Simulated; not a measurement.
# Ca₃SbN seen along its three axes

Ca₃SbN, orthorhombic, space group Amm2 (No. 38); a = 3.534 Å, b = 9.122 Å and c = 8.427 Å. The picture shows the structure after relaxing cell and atoms with PBEsol.

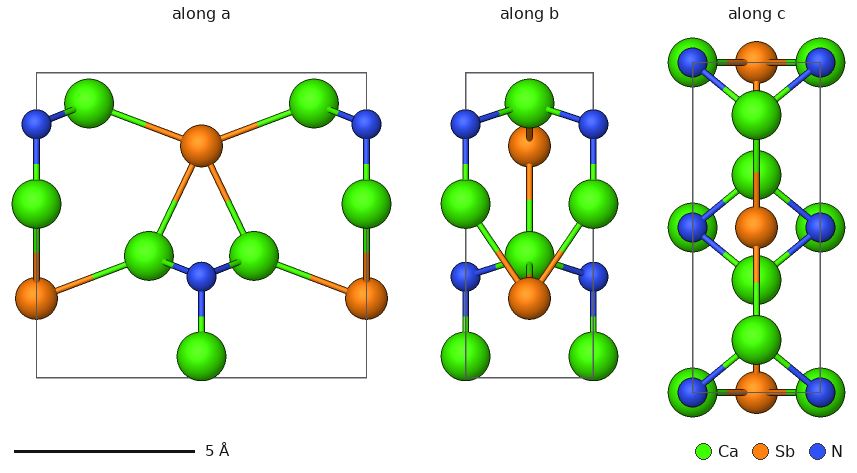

All three outlines are rectangles: b and c (9.12 by 8.43 Å) down a, a and c (3.53 by 8.43 Å) down b and a and b (3.53 by 9.12 Å) down c.

Atoms that lie behind one another merge in such a view: the 19 balls drawn show at 13 places down a, 12 places down b and 13 places down c.

The run (cell relaxation, PBEsol, Ca3SbN, 5 atoms, k-mesh 10×6×6, cutoff 420 eV) took 1.8 min on 4 threads of Arm Neoverse V1, shared host.
